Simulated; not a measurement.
# W (Fm-3m): equation of state with a fit, by script

The task is an equation of state with a fit, for W (Fm-3m).

This is W in the fcc structure; at room conditions it is bcc.

All numbers are computed with an electronic-structure code, driven from Python. Level of theory: DFT PBE, plane waves, PAW.

### Step 1. The structure

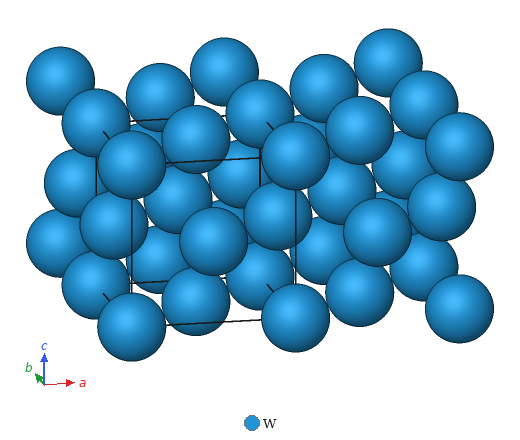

The structure that the script starts from, seen slightly off an axis (tungsten blue). 2×2×1 cells are drawn. The cell is the conventional one. Atoms on cell faces are repeated.

The script holds or builds the structure itself.

### Step 2. The code

w_eos.py reads:

```python
'''Energy against volume for W, with a fit.'''

import dft as az
from ase.eos import EquationOfState
from ase.units import GPa
import numpy as np

OCCUPATIONS = 'Fermi-Dirac'
WIDTH_EV = 0.05
CUTOFF = 500
KGRID = (10, 10, 10)

VECTORS = np.array([
    [0.0, 2.03, 2.03],
    [2.03, 0.0, 2.03],
    [2.03, 2.03, 0.0],
])
SITES = [
    ('W', (0.0, 0.0, 0.0)),
]


def on_lattice(cell):
    crystal = az.Crystal(lattice=az.Lattice.of(cell))
    for symbol, position in SITES:
        crystal = crystal.atom(symbol, position)
    return crystal


def main() -> None:
    # uniform scaling of the cell
    volumes, energies = [], []
    for scale in np.linspace(0.94, 1.06, 7):
        cell = VECTORS * scale ** (1 / 3)
        setup = on_lattice(cell).calculation()
        setup = setup.functional(az.Functional.PBE)
        setup = setup.occupations(OCCUPATIONS, width=WIDTH_EV).basis(CUTOFF)
        setup = setup.kpoints(*KGRID)
        r = setup.run(threads=1).report
        volumes.append(abs(np.linalg.det(cell)) / len(SITES))
        energies.append(r['free_energy_ev'] / len(SITES))
        print(f'V = {volumes[-1]:8.4f} A^3/atom  F = {energies[-1]:.5f} eV/atom')

    eos = EquationOfState(volumes, energies, eos='birchmurnaghan')
    v0, e0, bulk = eos.fit()
    print(f'V0 = {v0:.4f} A^3/atom, E0 = {e0:.5f} eV/atom, B = {bulk / GPa:.1f} GPa')
    eos.plot('eos.png')


if __name__ == '__main__':
    main()
```

### Step 3. The calls as engine input

The package turns the script's settings into the engine's input (first run):

```yaml
crystal:
  lattice:
    - [0.0, 1.9885598006925898, 1.9885598006925898]
    - [1.9885598006925898, 0.0, 1.9885598006925898]
    - [1.9885598006925898, 1.9885598006925898, 0.0]
  atoms:
    - { symbol: W, position: [0.0, 0.0, 0.0] }
basis:
  ecutwfc: 500.0
kpoints:
  mp_grid:
    grid: [10, 10, 10]
hamiltonian:
  xc: pbe
scf:
  occupations:
    method: fermi_dirac
    width: 0.05
```

### Step 4. The run

Command:

```console
python w_eos.py
```

The log of the run:

```text
V =  15.7270 A^3/atom  F = -10384.30534 eV/atom
V =  16.0616 A^3/atom  F = -10384.32816 eV/atom
V =  16.3962 A^3/atom  F = -10384.33732 eV/atom
V =  16.7309 A^3/atom  F = -10384.33417 eV/atom
V =  17.0655 A^3/atom  F = -10384.31996 eV/atom
V =  17.4001 A^3/atom  F = -10384.29580 eV/atom
V =  17.7347 A^3/atom  F = -10384.26268 eV/atom
V0 = 16.4730 A^3/atom, E0 = -10384.33764 eV/atom, B = 282.6 GPa
```

Run time: 6.6 s. Hardware: 1 thread of Arm Neoverse V1, shared host; peak memory 0.33 GiB.

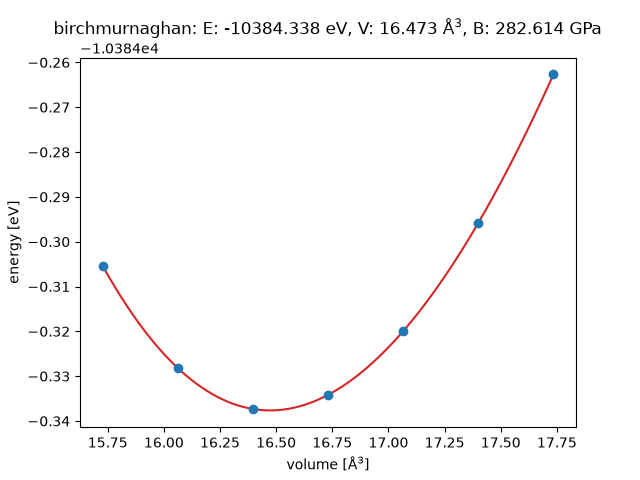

eos.png, as the script drew it.

### Step 5. What changed from run to run

The engine's inputs for some of the other runs:

Run 2, against run 1:

```diff
@@ -3,3 +3,3 @@
-    - [0.0, 1.9885598006925898, 1.9885598006925898]
-    - [1.9885598006925898, 0.0, 1.9885598006925898]
-    - [1.9885598006925898, 1.9885598006925898, 0.0]
+    - [0.0, 2.0025642043563416, 2.0025642043563416]
+    - [2.0025642043563416, 0.0, 2.0025642043563416]
+    - [2.0025642043563416, 2.0025642043563416, 0.0]
```

Run 3, against run 1:

```diff
@@ -3,3 +3,3 @@
-    - [0.0, 1.9885598006925898, 1.9885598006925898]
-    - [1.9885598006925898, 0.0, 1.9885598006925898]
-    - [1.9885598006925898, 1.9885598006925898, 0.0]
+    - [0.0, 2.016375428409915, 2.016375428409915]
+    - [2.016375428409915, 0.0, 2.016375428409915]
+    - [2.016375428409915, 2.016375428409915, 0.0]
```

Run 5, against run 1:

```diff
@@ -3,3 +3,3 @@
-    - [0.0, 1.9885598006925898, 1.9885598006925898]
-    - [1.9885598006925898, 0.0, 1.9885598006925898]
-    - [1.9885598006925898, 1.9885598006925898, 0.0]
+    - [0.0, 2.0434441004070294, 2.0434441004070294]
+    - [2.0434441004070294, 0.0, 2.0434441004070294]
+    - [2.0434441004070294, 2.0434441004070294, 0.0]
```

Lines on the test bed's own set-up are left out of the output.

### Step 6. Run by run

One row for each of the 7 runs:

```csv
run,volume (Å³/atom),energy from run 3 (meV/atom),SCF cycles,CPU time (s)
1,15.727,31.98,6,0.72
2,16.062,9.16,6,0.65
3,16.396,0.00,6,0.63
4,16.731,3.15,6,0.64
5,17.065,17.36,6,0.65
6,17.400,41.52,6,0.68
7,17.735,74.64,6,0.67
```

Energies are free energies F = E - TS of the smeared occupations. 

### Step 7. Summary of results

```
                      quantity           value
                 runs compared               7
               range of energy  74.64 meV/atom
lowest point, volume (Å³/atom)          16.396
      equilibrium volume (fit)   16.47 Å³/atom
            bulk modulus (fit)         283 GPa
```

What this shows: A third-order Birch-Murnaghan fit through the 7 points has its minimum at 16.47 Å³ an atom, 1.5 % below the typed cell, with a bulk modulus of 283 GPa and dB/dP = 4.2. From that minimum the energy rises by 32.3 meV an atom on the compressed side and 75.0 meV on the expanded side. Reading the output:
- Spin is left out of this run.
- For a metal this k-point mesh is coarse: on a finer one energies can move by several to tens of meV an atom and pressures by half a GPa or more, differences at one mesh by less.
- Spin-orbit coupling, which matters for elements this heavy, is left out.
- This isn't the structure that W takes at ambient conditions.
